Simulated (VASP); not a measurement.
# The band structure of LaS₂

LaS₂ in the tetragonal space group P4/nmm; a = 4.151 Å and c = 8.534 Å. These bands were taken from an r²SCAN calculation by VASP (8 × 8 × 4 k-points). Zero is the Fermi level.

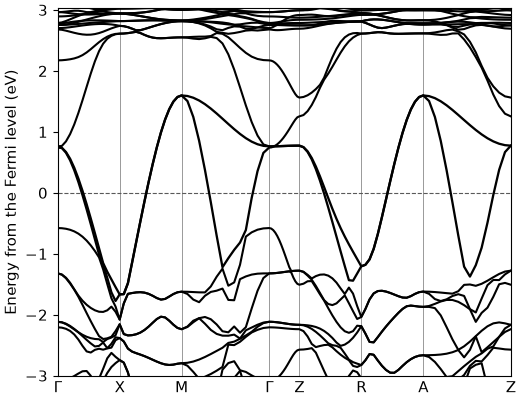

Two bands cross the Fermi level on these lines, so there is no gap. The lowest of them runs from −1.77 eV between X and Γ (about 7 % of the way from X) to 1.60 eV at M and A. Another, higher up, runs from −1.67 eV at X to 1.60 eV at M and A. Whether LaS₂ takes this structure at room conditions isn't tested here.

Measured cost: 4.8 min on 4 MPI ranks of Intel Xeon 6975P-C (Granite Rapids), shared host (VASP, SCF and bands, r2SCAN, LaS2, 6 atoms, k-mesh 8×8×4, cutoff 400 eV).
